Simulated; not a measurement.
# Relaxation around an O vacancy in LiLaO₂

An O vacancy in LiLaO₂, a crystal with space group P2₁/c: charge state −1, in a supercell of 63 atoms whose total spin moment was set to 1 μB. The atoms were relaxed with PBEsol.

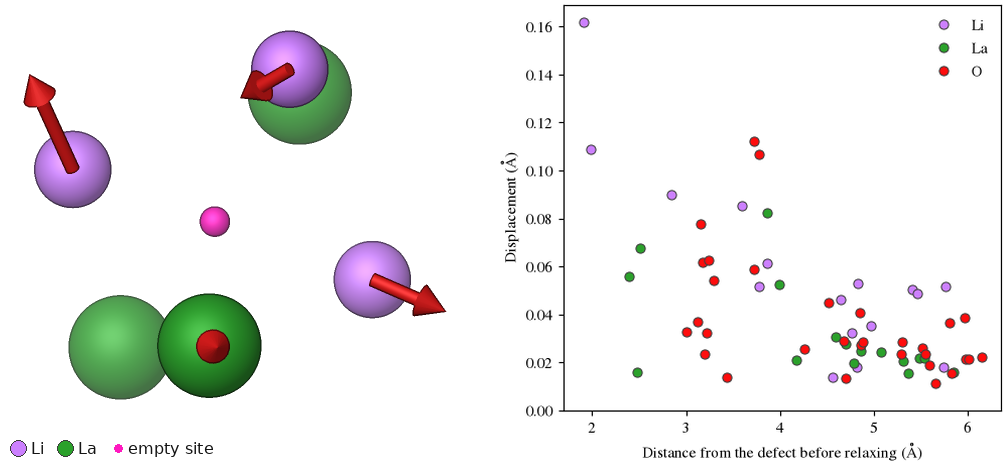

Left: the surroundings of the defect before relaxing, with arrows 9 times as long as the displacements. Right: how far each atom moves.

The nearest neighbours of the empty site are two Li. Their distance from it grows from 1.95 to 2.06 Å on average. The largest displacement is 0.16 Å; beyond 4.8 Å, half the shortest distance between a defect and its periodic image, no atom moves by more than 0.06 Å.

Run time: 3.6 min on 4 threads of Arm Neoverse V1, shared host (relaxation of atoms, PBEsol, spin-polarised, Li16La16O31, 63 atoms, charge -1, k-mesh 1×1×1, cutoff 420 eV).
